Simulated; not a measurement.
# The substitutional impurity Ge_Zn in ZnO (P6_3mc) at charge +1

Wanted: the geometry of Ge_Zn at charge +1 in ZnO (P6_3mc), and the states that it brings. We take a cell of 72 host atoms with 1 Zn taken out and 1 Ge put in.

Calculated with an electronic-structure code; plane-wave PAW DFT, r2SCAN; relaxation and single points of a defect supercell at fixed charge in a uniform background.

## 1. The starting structure

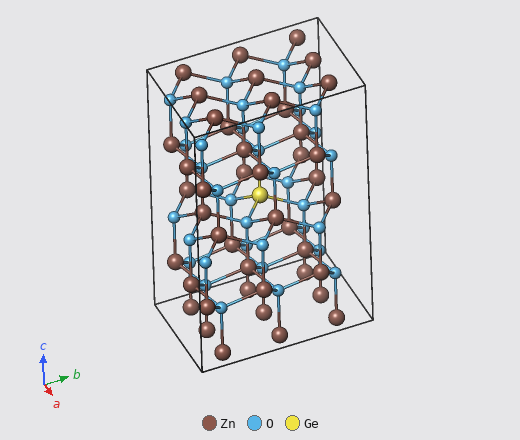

The starting structure, seen slightly off an axis (zinc brown, oxygen blue, germanium yellow). Some periodic images of atoms are drawn too.

The cell holds 72 atoms: 35 Zn, 36 O and 1 Ge. Its edges and angles: a = 9.705 Å, b = 9.705 Å, c = 10.424 Å, α = 90.0°, β = 90.0°, γ = 120.0°. It derives from ZnO (space group P6_3mc). Nearest the centre at fractional (0.444, 0.556, 0.500): Ge38 at 0.00 Å, O11 at 1.97 Å, O43 at 1.97 Å, O35 at 1.97 Å, O40 at 1.98 Å, Zn9 at 3.21 Å, Zn41 at 3.21 Å, Zn13 at 3.21 Å. The cell carries charge +1.

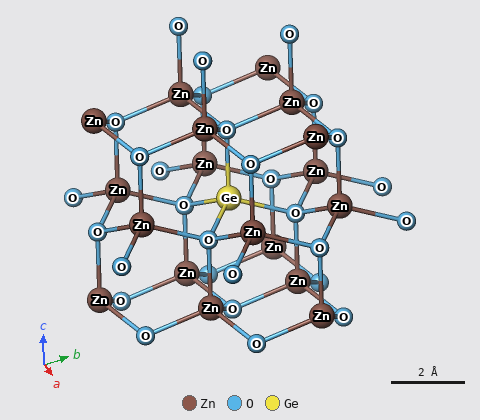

The atoms within 5 Å of the centre.

Structure file:

```xyz
72
Lattice="9.7047 0.0000 0.0000 -4.8523 8.4045 0.0000 0.0000 0.0000 10.4244" Properties=species:S:1:pos:R:3 pbc="T T T"
Zn    1.6174    0.9338    2.6083
Zn    0.0000    1.8677    0.0022
O     1.6174    0.9338    4.5862
O     0.0000    1.8677    1.9801
Zn    1.6174    0.9338    7.8205
Zn    0.0000    1.8677    5.2144
O     1.6174    0.9338    9.7984
O     0.0000    1.8677    7.1923
Zn    0.0000    3.7353    2.6083
Zn   -1.6174    4.6692    0.0022
O     0.0000    3.7353    4.5862
O    -1.6174    4.6692    1.9801
Zn    0.0000    3.7353    7.8205
Zn   -1.6174    4.6692    5.2144
O     0.0000    3.7353    9.7984
O    -1.6174    4.6692    7.1923
Zn   -1.6174    6.5368    2.6083
Zn   -3.2349    7.4707    0.0022
O    -1.6174    6.5368    4.5862
O    -3.2349    7.4707    1.9801
Zn   -1.6174    6.5368    7.8205
Zn   -3.2349    7.4707    5.2144
O    -1.6174    6.5368    9.7984
O    -3.2349    7.4707    7.1923
Zn    4.8523    0.9338    2.6083
Zn    3.2349    1.8677    0.0022
O     4.8523    0.9338    4.5862
O     3.2349    1.8677    1.9801
Zn    4.8523    0.9338    7.8205
Zn    3.2349    1.8677    5.2144
O     4.8523    0.9338    9.7984
O     3.2349    1.8677    7.1923
Zn    3.2349    3.7353    2.6083
Zn    1.6174    4.6692    0.0022
O     3.2349    3.7353    4.5862
O     1.6174    4.6692    1.9801
Zn    3.2349    3.7353    7.8205
Ge    1.6174    4.6692    5.2144
O     3.2349    3.7353    9.7984
O     1.6174    4.6692    7.1923
Zn    1.6174    6.5368    2.6083
Zn    0.0000    7.4707    0.0022
O     1.6174    6.5368    4.5862
O     0.0000    7.4707    1.9801
Zn    1.6174    6.5368    7.8205
Zn    0.0000    7.4707    5.2144
O     1.6174    6.5368    9.7984
O     0.0000    7.4707    7.1923
Zn    8.0872    0.9338    2.6083
Zn    6.4698    1.8677    0.0022
O     8.0872    0.9338    4.5862
O     6.4698    1.8677    1.9801
Zn    8.0872    0.9338    7.8205
Zn    6.4698    1.8677    5.2144
O     8.0872    0.9338    9.7984
O     6.4698    1.8677    7.1923
Zn    6.4698    3.7353    2.6083
Zn    4.8523    4.6692    0.0022
O     6.4698    3.7353    4.5862
O     4.8523    4.6692    1.9801
Zn    6.4698    3.7353    7.8205
Zn    4.8523    4.6692    5.2144
O     6.4698    3.7353    9.7984
O     4.8523    4.6692    7.1923
Zn    4.8523    6.5368    2.6083
Zn    3.2349    7.4707    0.0022
O     4.8523    6.5368    4.5862
O     3.2349    7.4707    1.9801
Zn    4.8523    6.5368    7.8205
Zn    3.2349    7.4707    5.2144
O     4.8523    6.5368    9.7984
O     3.2349    7.4707    7.1923
```

The host's dielectric constants go in as inputs: (5.30, 5.30, 5.34) for the electrons alone, (10.07, 10.07, 10.93) with the ions, from a response run on this crystal (DFPT, PBEsol) at that run's own cell.

The cell's shortest repeat is 9.7 Å.

The total moment is held at 1 μB.

## 2. Relaxation, r2SCAN

Each atom starts 0.05 Å or so off its site in a random direction: a symmetric start keeps its symmetry, and would miss off-centre moves and Jahn–Teller distortions. Forces are taken at one point at (¼, ¼, ¼). The cell holds 1 electron fewer than the neutral one, with a uniform background that keeps it neutral on the whole. The electron count is odd, so at least one spin is unpaired; this run locks the moment at 1 μB.

qp1_M1.relax/input.yaml

```yaml
crystal:
  lattice:
    - [3.23489549, 0.0, 0.0]
    - [-1.61744775, 2.80150168, 0.0]
    - [0.0, 0.0, 5.2122085]
  atoms:
    - { symbol: Zn, position: [0.66666667, 0.33333333, 0.50041752] }
    - { symbol: Zn, position: [0.33333333, 0.66666667, 0.00041752] }
    - { symbol: O, position: [0.66666667, 0.33333333, 0.87989248] }
    - { symbol: O, position: [0.33333333, 0.66666667, 0.37989248] }
  supercell: [3, 3, 2]
  defects: [{ substitution: { at: 37, symbol: Ge } }]
total_charge: 1
basis:
  ecutwfc: 500
  xc_grid: 2
hamiltonian:
  xc: r2scan
  pseudopotentials: { kind: paw, paw: { folder: soft_1 } }
kpoints:
  mp_grid: { grid: [1, 1, 1], shift: [0.25, 0.25, 0.25] }
magnetization:
  spin_polarized: true
  initial_magnetization: 1
  spin_locking: { lock_magnetization: hard }
scf:
  occupations: { method: fixed }
  max_iter: 100
output:
  forces: true
  charged_corrections: { epsilon: [5.3, 5.3, 5.34], static_epsilon: [10.07, 10.07, 10.93] }
relax:
  f_tol: 0.02
  max_steps: 80
  random_displacement: { amplitude: 0.05, seed: 726 }
checkpoint:
  write: "../qp1_M1.relax.run"
  compress: false
  write_wavefunctions: true
  write_every: 100000
```

On the command line:

```console
> dft run input.yaml --threads 4 --pin off --max-ram 15073MiB --backend cpu --events-out ev --progress --plain --runs-dir out
```

Numbers of over 12 decimals in the logs are rounded to 6 here.

The log of the run:

```text
[... repeated set-up lines and file paths are left out, and long positions are rounded to six places ...]
Warning: This run holds its total moment fixed (magnetization.spin_locking.lock_magnetization: hard) and mixes its density by anderson or broyden (scf.mixing.algorithm, typed or taken by auto). [...]
Engine: dft, aarch64-unknown-linux-gnu
Pseudopotentials: kind: paw
Pseudopotential: Zn, paw, valence charge 12, recommended cutoff 500 eV (meta_gga), soft_1/Zn.paw
Pseudopotential: O, paw, valence charge 6, recommended cutoff 500 eV (meta_gga), soft_1/O.paw
Pseudopotential: Ge, paw, valence charge 14, recommended cutoff 500 eV (meta_gga), soft_1/Ge.paw
Functional definition: r2SCAN
  parameter k0 = 0.174
  parameter k1 = 0.065
  parameter a1 = 4.9479
  exchange = r2scan_x(k0 = k0, k1 = k1, a1 = a1)
  correlation = r2scan_c
Crystal: 72 atoms, lattice volume = 850.248 Å³
Basis set: ecut = 500 eV, 21561 PW (Γ), exchange–correlation on 144×144×160 points (8 copies of the dense FFT grid, shifted against one another)
Bands: 397, of which v1, the nominal top of the filled ones, is band 325 counted from 1 (324 counted from 0)
Symmetry: 1 space group operations
k-points: 1
Non-local potential: Zn, projectors of the file, l = 0: 2, l = 1: 2, l = 2: 3, l = 3: 1
Non-local potential: O, projectors of the file, l = 0: 2, l = 1: 2, l = 2: 1
Non-local potential: Ge, projectors of the file, l = 0: 2, l = 1: 2, l = 2: 3, l = 3: 1
PAW form: soft (Blöchl's): semilocal exchange-correlation on the pseudo side does not see the compensation charge
PAW frozen core: Zn, regenerated for the run's functional (the file was generated under x = pbe(κ = 0.804, μ = 0.219515), c = pbe(β = 0.066725))
PAW frozen core: O, regenerated for the run's functional (the file was generated under x = pbe(κ = 0.804, μ = 0.219515), c = pbe(β = 0.066725))
PAW frozen core: Ge, regenerated for the run's functional (the file was generated under x = pbe(κ = 0.804, μ = 0.219515), c = pbe(β = 0.066725))
PAW one-centre angular grid: Zn, 590 points (default); XC on 160 Gauss nodes
PAW one-centre angular grid: O, 302 points (default); XC on 160 Gauss nodes
PAW one-centre angular grid: Ge, 590 points (default); XC on 160 Gauss nodes
Initial density: superposition of atomic densities (chi_scale 0.1, normalization cell, long waves kept (reshape's long-wave potential 0.14 eV rms))
Starting moments: Σ|m| = 1 μB on 72 of 72 sites
Initial wavefunctions: pseudopotential atomic-orbital guess
Functional: x = r2scan, c = r2scan; τ floored in thin density (d = 2e-4 eV/Å³)
SCF iter   1: F=—  HF=-141222.641581 eV  |F-HF|=—  |Δ(HF+E_count)|=         —  Δρ=6.68e-2 (↑6.40e-2 ↓6.68e-2)  dr2=8.19e1  dr2_τ=4.04e-1  dr2_m=2.95e-2  M=1.000 μB ∫|m|=1.014 μB  β_m=1.20  ethr=3.10e-3  ⟨swp⟩=4.0  Hψ=2890  notcnv=0  defer=138
preconditioner: auto → Resta (q_TF=auto, 2.608 Å⁻¹)  ε∞=5.5  [insulator: Δε(μ)=0.717 eV  Ē_g=15.250 eV  n_scr=242 (ndim 8)  ℏωp=32.4 eV  f_vac=0.000  ε∞_Penn≈5.5]
spin=Collinear: Resta preconditioning applied to the charge; magnetization (m = ρ↑ − ρ↓) channel mixes plain (no charge-response kernel on spin).
SCF iter   2: F=—  HF=-141204.246402 eV  |F-HF|=—  |Δ(HF+E_count)|=    1.84e1  Δρ=3.47e-2 (↑3.47e-2 ↓3.46e-2)  dr2=2.62e1  dr2_τ=9.27e-2  dr2_m=1.98e-2  M=1.000 μB ∫|m|=1.091 μB  β_m=1.20  ethr=3.10e-3  ⟨swp⟩=2.0  Hψ=1441  notcnv=0  defer=137  κ⁻¹=1.0e0(r=1)
SCF iter   3: F=—  HF=-141200.546976 eV  |F-HF|=—  |Δ(HF+E_count)|=    3.70e0  Δρ=9.03e-3 (↑8.95e-3 ↓9.03e-3)  dr2=2.83e0  dr2_τ=1.59e-2  dr2_m=2.96e-3  M=1.000 μB ∫|m|=1.229 μB  β_m=1.20  ethr=3.10e-3  ⟨swp⟩=2.0  Hψ=1375  notcnv=0  defer=137  κ⁻¹=1.5e-2(r=2)
SCF iter   4: F=—  HF=-141200.036034 eV  |F-HF|=—  |Δ(HF+E_count)|=   5.11e-1  Δρ=4.75e-3 (↑4.69e-3 ↓4.75e-3)  dr2=5.97e-1  dr2_τ=7.39e-3  dr2_m=1.83e-3  M=1.000 μB ∫|m|=1.164 μB  β_m=1.20  ethr=4.36e-4  ⟨swp⟩=2.0  Hψ=1476  notcnv=0  defer=140  κ⁻¹=8.5e-3(r=3)
SCF iter   5: F=—  HF=-141200.455834 eV  |F-HF|=—  |Δ(HF+E_count)|=   4.20e-1  Δρ=3.97e-3 (↑3.97e-3 ↓3.91e-3)  dr2=2.28e-1  dr2_τ=1.71e-3  dr2_m=1.86e-4  M=1.000 μB ∫|m|=1.160 μB  β_m=1.20  ethr=9.19e-5  ⟨swp⟩=3.0  Hψ=1273  notcnv=0  defer=141  κ⁻¹=7.6e-4(r=4)
SCF iter   6: F=—  HF=-141200.558432 eV  |F-HF|=—  |Δ(HF+E_count)|=   1.03e-1  Δρ=1.13e-3 (↑9.58e-4 ↓1.13e-3)  dr2=2.62e-2  dr2_τ=2.36e-4  dr2_m=9.86e-4  M=1.000 μB ∫|m|=1.163 μB  β_m=1.20  ethr=3.52e-5  ⟨swp⟩=2.5  Hψ=1413  notcnv=0  defer=141  κ⁻¹=2.3e-4(r=5)
SCF iter   7: F=—  HF=-141200.543744 eV  |F-HF|=—  |Δ(HF+E_count)|=   1.47e-2  Δρ=5.85e-4 (↑5.85e-4 ↓5.84e-4)  dr2=7.17e-3  dr2_τ=6.33e-5  dr2_m=5.79e-5  M=1.000 μB ∫|m|=1.164 μB  β_m=1.20  ethr=4.04e-6  ⟨swp⟩=2.0  Hψ=1269  notcnv=0  defer=141  κ⁻¹=7.0e-5(r=6)
SCF iter   8: F=—  HF=-141200.544738 eV  |F-HF|=—  |Δ(HF+E_count)|=   9.94e-4  Δρ=3.62e-4 (↑3.62e-4 ↓3.56e-4)  dr2=1.43e-3  dr2_τ=1.70e-5  dr2_m=7.88e-6  M=1.000 μB ∫|m|=1.166 μB  β_m=1.20  ethr=1.10e-6  ⟨swp⟩=2.0  Hψ=1373  notcnv=0  defer=141  κ⁻¹=1.2e-5(r=7)
SCF iter   9: F=—  HF=-141200.552117 eV  |F-HF|=—  |Δ(HF+E_count)|=   7.38e-3  Δρ=3.17e-4 (↑3.12e-4 ↓3.17e-4)  dr2=1.27e-3  dr2_τ=5.74e-6  dr2_m=3.40e-6  M=1.000 μB ∫|m|=1.166 μB  β_m=1.20  ethr=2.21e-7  ⟨swp⟩=2.0  Hψ=1305  notcnv=0  defer=141  κ⁻¹=4.3e-6(r=8)
SCF iter  10: F=—  HF=-141200.553838 eV  |F-HF|=—  |Δ(HF+E_count)|=   1.72e-3  Δρ=1.32e-4 (↑1.32e-4 ↓1.32e-4)  dr2=3.46e-4  dr2_τ=1.22e-6  dr2_m=5.41e-7  M=1.000 μB ∫|m|=1.166 μB  β_m=1.20  ethr=1.95e-7  ⟨swp⟩=2.0  Hψ=1181  notcnv=0  defer=141  κ⁻¹=1.3e-6(r=8)
SCF iter  11: F=—  HF=-141200.553608 eV  |F-HF|=—  |Δ(HF+E_count)|=   2.29e-4  Δρ=6.10e-5 (↑6.10e-5 ↓6.03e-5)  dr2=8.76e-5  dr2_τ=6.88e-7  dr2_m=1.21e-7  M=1.000 μB ∫|m|=1.166 μB  β_m=1.20  ethr=5.34e-8  ⟨swp⟩=2.0  Hψ=1221  notcnv=0  defer=141  κ⁻¹=4.3e-6(r=8)
SCF iter  12: F=—  HF=-141200.553568 eV  |F-HF|=—  |Δ(HF+E_count)|=   4.00e-5  Δρ=1.96e-5 (↑1.96e-5 ↓1.93e-5)  dr2=6.27e-6  dr2_τ=1.03e-7  dr2_m=3.58e-7  M=1.000 μB ∫|m|=1.166 μB  β_m=1.20  ethr=1.54e-9  ⟨swp⟩=2.5  Hψ=2715  notcnv=0  κ⁻¹=5.3e-6(r=8)
SCF iter  13: F=-141200.553573 eV  HF=-141200.553571 eV  |F-HF|=1.21e-6  |Δ(HF+E_count)|=   3.11e-6  Δρ=8.39e-6 (↑8.39e-6 ↓8.13e-6)  dr2=1.09e-6  dr2_τ=2.08e-8  dr2_m=1.90e-8  M=1.000 μB ∫|m|=1.166 μB  ethr=9.66e-10  ⟨swp⟩=3.0  Hψ=2005  notcnv=0
SCF 1 converged in 13 iterations: F = -141200.553573 eV  dr2 = 1.09e-6
  greatest PAW one-centre occupation: 0.998 electrons in one spin orbital (limit 2), on the Ge atom at site 37 (counted from 0), in its partial waves of l = 2
[...]
relax step   4: F+E_penalty+E_count = -141202.48984406 eV  Δ(F+E_penalty+E_count) = -7.031e-2 eV  max|allowed force component| = 2.119e-1 eV/Å  Δτ_max = 0.0443 Å  (6 SCF iters, dr2 threshold 1.00e-4 eV, accepted)
relax step   5: F+E_penalty+E_count = -141202.49541487 eV  Δ(F+E_penalty+E_count) = -5.571e-3 eV  max|allowed force component| = 1.325e-1 eV/Å  Δτ_max = 0.0200 Å  (7 SCF iters, dr2 threshold 4.94e-6 eV, accepted)
relax step   6: F+E_penalty+E_count = -141202.49711368 eV  Δ(F+E_penalty+E_count) = -1.699e-3 eV  max|allowed force component| = 1.445e-2 eV/Å  Δτ_max = 0.0068 Å  (7 SCF iters, dr2 threshold 1.93e-6 eV, accepted)
iter 1 solved again at ethr=2.67e-11 eV; its pass at ethr=3.10e-3 eV (dr2=1.73e-7 eV) is discarded
SCF iter   1: F=—  HF=-141202.497114 eV  |F-HF|=—  |Δ(HF+E_count)|=         —  Δρ=2.79e-6 (↑2.62e-6 ↓2.79e-6)  dr2=1.74e-7  dr2_τ=1.58e-9  dr2_m=3.59e-9  M=1.000 μB ∫|m|=1.051 μB  β_m=1.20  ethr=2.67e-11  ⟨swp⟩=1.0  Hψ=2016  notcnv=0  defer=134
SCF iter   2: F=—  HF=-141202.497114 eV  |F-HF|=—  |Δ(HF+E_count)|=   5.81e-8  Δρ=1.98e-6 (↑1.98e-6 ↓1.93e-6)  dr2=1.05e-7  dr2_τ=4.82e-10  dr2_m=1.49e-10  M=1.000 μB ∫|m|=1.051 μB  β_m=1.20  ethr=2.67e-11  ⟨swp⟩=2.0  Hψ=1030  notcnv=0  defer=134  κ⁻¹=1.0e0(r=1)
SCF iter   3: F=-141202.497114 eV  HF=-141202.497114 eV  |F-HF|=4.25e-9  |Δ(HF+E_count)|=   6.96e-8  Δρ=1.07e-6 (↑9.70e-7 ↓1.07e-6)  dr2=3.42e-8  dr2_τ=1.48e-10  dr2_m=5.34e-10  M=1.000 μB ∫|m|=1.051 μB  ethr=1.54e-11  ⟨swp⟩=4.0  Hψ=2096  notcnv=0
SCF 7 converged in 3 iterations: F = -141202.497114 eV  dr2 = 3.42e-8
relax step   7: F+E_penalty+E_count = -141202.49711372 eV  Δ(F+E_penalty+E_count) = -4.639e-8 eV  max|allowed force component| = 1.417e-2 eV/Å  Δτ_max = 0.0000 Å  (3 SCF iters, accepted)
NSCF: frozen V_eff on 1 k-points
the band table was solved once a step of the walk had ended and its energy, with any forces and stress, was formed, with the checks that follow a solve (3121 applications of the Hamiltonian). They found nothing against the state; [...]
iter 1 solved again at ethr=5.30e-12 eV; its pass at ethr=3.10e-3 eV (dr2=3.44e-8 eV) is discarded
SCF iter   1: F=—  HF=-141202.497114 eV  |F-HF|=—  |Δ(HF+E_count)|=         —  Δρ=1.07e-6 (↑9.70e-7 ↓1.07e-6)  dr2=3.42e-8  dr2_τ=1.48e-10  dr2_m=5.34e-10  M=1.000 μB ∫|m|=1.051 μB  β_m=1.20  ethr=5.30e-12  ⟨swp⟩=3.0  Hψ=2847  notcnv=0
SCF iter   2: F=-141202.497114 eV  HF=-141202.497114 eV  |F-HF|=1.25e-9  |Δ(HF+E_count)|=  7.57e-10  Δρ=7.84e-7 (↑7.84e-7 ↓7.61e-7)  dr2=2.27e-8  dr2_τ=6.85e-11  dr2_m=2.91e-11  M=1.000 μB ∫|m|=1.051 μB  ethr=5.27e-12  ⟨swp⟩=2.0  Hψ=1451  notcnv=0
SCF 8 converged in 2 iterations: F = -141202.497114 eV  dr2 = 2.27e-8
NSCF: frozen V_eff on 1 k-points
the band table was solved once a step of the walk had ended and its energy, with any forces and stress, was formed, with the checks that follow a solve (2233 applications of the Hamiltonian). They found nothing against the state; [...]
SCF converged after 2 iterations
Stability not checked: this state was not tested for a lower state beside it, because the mixer in use, unlike msr1, does not test its closes by its own steps (another_mixer; see scf.mixing.algorithm and scf.lower_state_search)
Magnetization: 1.0000 μB (325.0000 up, 324.0000 down)
Absolute magnetization: 1.0614 μB (∫|ρ↑−ρ↓|, with the PAW one-centre terms)
Spin contamination: 0.0003 ħ² per cell (⟨S²⟩ above its minimum at these occupations)
Per-site moments (μB) at R_I (Å): [(0.00122835, 0.807618), (0.00139104, 0.810617), (0.012227, 0.803872), [... 69 left out ...]
Free energy (F): -141202.497114 eV
Harris-Foulkes:  -141202.497114 eV  (|F-HF|=1.25e-9)
Internal energy: -141202.497114 eV  (E = F + TS)
E sigma→0 (E₀):  -141202.497114 eV
Fermi energy:    9.416213 (↑ 9.416213, ↓ 6.831902) eV
--- Per-component energies (eV) ---
  E_band       = 683.657350
  E_kinetic    = 11275.888897
  E_local      = -80178.646648  (includes V_loc(G=0)·N_el)
  E_nonlocal   = 31195.979128
  E_hartree    = 30443.767144
  E_xc         = -5032.285333
  E_vxc        = -5491.037032  (∫ρ·V_xc dr)
  E_paw        = -75113.821175  (= ΣΔE_a)
  E_vpaw       = -17329.568636  (= ΣTr[D̂ρ^β])
  E_aug_tail   = 0.011749  (compensation charges beyond the density's cutoff)
  E_vtau       = 323.495721  (kinetic-family band-sum trace: ∫τ·v_τ [+ j·A + Jᵃ·Aᵃ] dr)
  E_ewald      = -53784.763644
  E_core_change = -8.627231  (= ΣΔE_core)
  E_smearing   = -0.000000  (= −TS)
  E_closure    = -0.000000  (closes the sum)
  E_deformation_potential = 14.228583  (in the stress; not in F)
  Σ components = -141202.497114   (vs F -141202.497114, Δ=0.00e0)
--- Forces (eV/Å), atoms counted from 1 ---
  atom   1  Zn    -0.00051256    -0.00148082    -0.00768930
  atom   2  Zn    -0.00354800    -0.00067277    -0.00313770
  [... 6 atoms left out ...]
  atom   9  Zn    -0.01207981    -0.00813516     0.00005008
  [... 1 atom left out ...]
  atom  11  O     -0.01055482    -0.00510619    -0.00661669
  [... 1 atom left out ...]
  atom  13  Zn    -0.00300304    -0.00425268     0.00297932
  [... 19 atoms left out ...]
  atom  33  Zn     0.01341658    -0.00977937     0.00175417
  [... 1 atom left out ...]
  atom  35  O      0.01002888    -0.00666442    -0.00687140
  [... 2 atoms left out ...]
  atom  38  Ge     0.00420234    -0.00178269     0.00123133
  [... 1 atom left out ...]
  atom  40  O     -0.00092197     0.00067976    -0.00392553
  atom  41  Zn    -0.00032465     0.01249727     0.00054228
  [... 1 atom left out ...]
  atom  43  O     -0.00184629     0.01210845    -0.00752675
  [... 1 atom left out ...]
  atom  45  Zn     0.00246447     0.00662441     0.00214596
  [... 27 atoms left out ...]
  max |Σ_I F_I| component: 3.06e-3 eV/Å
--- Charged-cell corrections in eV (Makov–Payne, q = +1.000 e, ε = [10.070, 10.070, 10.930]) ---
  F (periodic)     = -141202.497114  (uncorrected; the corrections below are reported, never added to it)
  E_corr1          = +0.209311  (monopole, q²α_M/2ε̄L, of the cell on which ε is isotropic)
  F Makov-Payne    = -141202.287802  (F + E_corr1; no measured alignment; for a localised charge, not one spread in a band: unchecked)
  no potential alignment in this run, which stands beside a crystal: run the host's input off dft write-host-input, and read the two finished runs by dft place-levels (neither reads a slab, a wire or a sheet, whose cell leaves a vacuum)
--- Band table (eV) ---
  k-point 0 ↑: bands = ["-18.5555", "-18.5523", "-18.5503", "-18.3047", [... 389 left out ...] "17.6056", "17.6726", "17.8745", "17.9173"]
  k-point 0 ↓: bands = ["-18.5433", "-18.5400", "-18.5383", "-18.2917", [... 389 left out ...] "17.6387", "17.7070", "17.9063", "17.9470"]
--- Relaxed structure (7 steps of the walk, 7 accepted, 0 SCFs on fresh bases) ---
  F+E_penalty+E_count = -141202.49711372 eV   max|allowed force component| = 1.417e-2 eV/Å
  atoms:
    - { symbol: Zn, position: [0.222022, 0.109829, 0.248895] }
    - { symbol: Zn, position: [0.110862, 0.221325, 0.000798] }
    [... 6 atoms left out ...]
    - { symbol: Zn, position: [0.222256, 0.444120, 0.243768] }
    [... 1 atom left out ...]
    - { symbol: O, position: [0.242775, 0.454277, 0.445577] }
    [... 1 atom left out ...]
    - { symbol: Zn, position: [0.215341, 0.440598, 0.752822] }
    [... 19 atoms left out ...]
    - { symbol: Zn, position: [0.556200, 0.443905, 0.243913] }
    [... 1 atom left out ...]
    - { symbol: O, position: [0.545945, 0.454085, 0.445528] }
    [... 2 atoms left out ...]
    - { symbol: Ge, position: [0.444829, 0.555261, 0.501205] }
    [... 1 atom left out ...]
    - { symbol: O, position: [0.444396, 0.555325, 0.673684] }
    - { symbol: Zn, position: [0.555993, 0.777994, 0.243961] }
    [... 1 atom left out ...]
    - { symbol: O, position: [0.545747, 0.757411, 0.445554] }
    [... 1 atom left out ...]
    - { symbol: Zn, position: [0.559205, 0.784592, 0.752825] }
    [... 27 atoms left out ...]
```

Wall time 9.1 min (4 threads of Arm Neoverse V1, shared host); peak memory 5.1 GiB.

(Part 1 of 2 ends here.)

[Logs are printed without paths, hosts, clocks, repeated set-up lines and the standing remarks that a program may print on its own settings, such as how far it seeks lower states.]

[Hosts, paths, dates, database ids (printed as entryN), source tags and the programs' standing remarks are cut or masked in the printed files.]

[A defect's name tells the site on which it was built; relaxed atoms can leave that site.]

[For some hosts the program warned that the k-mesh of the response run may be too coarse for force constants and the static dielectric constant; such warnings are not shown here.]
